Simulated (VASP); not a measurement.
# The crystal structure of LuSb

LuSb, cubic, space group Fm3̄m (No. 225); a = 6.075 Å. Cell and atoms were relaxed with TPSS in VASP.

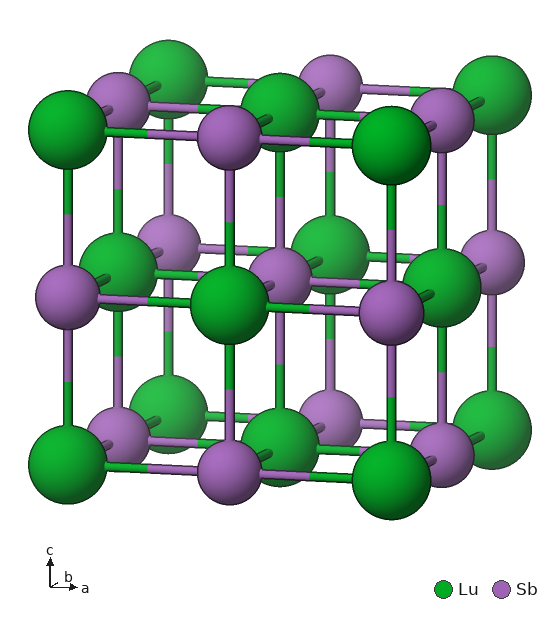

The picture shows more atoms than one cell owns: a corner is shared by eight cells, an edge by four and a face by two. That gives:

| element | place | drawn | share of each | atoms |
| --- | --- | --- | --- | --- |
| Lu | at a corner | 8 | 1/8 | 1 |
| Lu | on a face | 6 | 1/2 | 3 |
| Sb | on an edge | 12 | 1/4 | 3 |
| Sb | inside | 1 | 1 | 1 |

So the cell holds 4 Lu and 4 Sb, which is four formula units of LuSb.

Its volume is 224.18 Å³ and the atoms in it weigh 1186.91 u, so the density is 1186.91 × 1.6605 / 224.18 = 8.79 g/cm³.

Cost of the run (VASP, cell relaxation, TPSS, LuSb, 2 atoms, k-mesh 12×12×12, cutoff 450 eV): 85 s of wall time on 4 MPI ranks of Intel Xeon Platinum 8488C (Sapphire Rapids), shared host.
